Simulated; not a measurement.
# Infrared lines of SiC

Moissanite 3C (SiC, space group F4̄3m, No. 216); a = 4.329 Å. The modes were computed with LDA by linear response (a plane-wave cutoff of 420 eV and 10 × 10 × 10 k-points), at the computed lattice constants. Each line is drawn with a width of 10 cm⁻¹, chosen for the plot; the lines are those of transverse modes, and the longitudinal ones of polar modes lie higher.

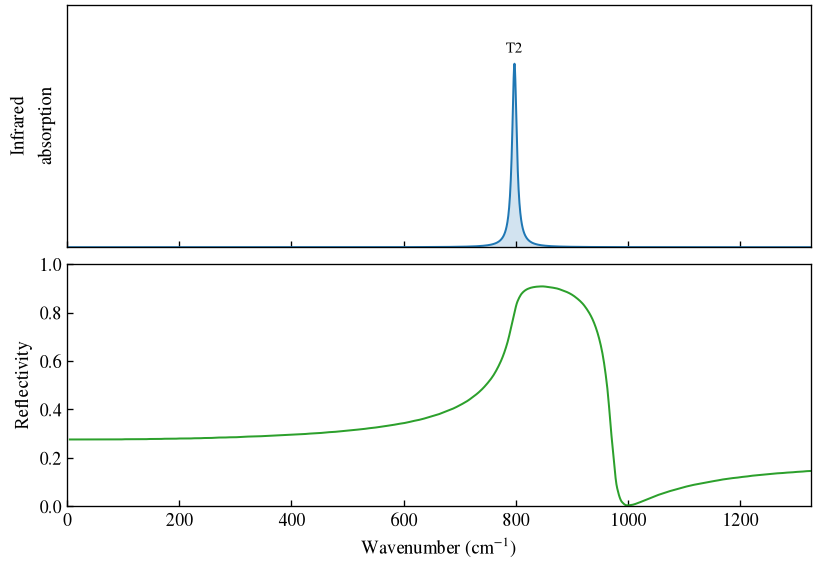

With two atoms in the primitive cell there are 3 optical modes. The two transverse ones lie at 797.6 cm⁻¹; the longitudinal one is lifted by its electric field. The vibrations raise the dielectric constant from 6.92 (electrons alone) to 10.30. By the Lyddane–Sachs–Teller relation the longitudinal partner of the single infrared mode then lies at 973 cm⁻¹. More than 80 % of the light is reflected from about 800 to 930 cm⁻¹: the reststrahlen band. The reflectivity treats each mode as an oscillator whose damping is assumed to be 2 % of its frequency.

Cost of the run (DFPT phonons, LDA, SiC, 2 atoms, k-mesh 10×10×10, cutoff 420 eV): 11 s of wall time on 4 threads of Arm Neoverse N1, shared host.
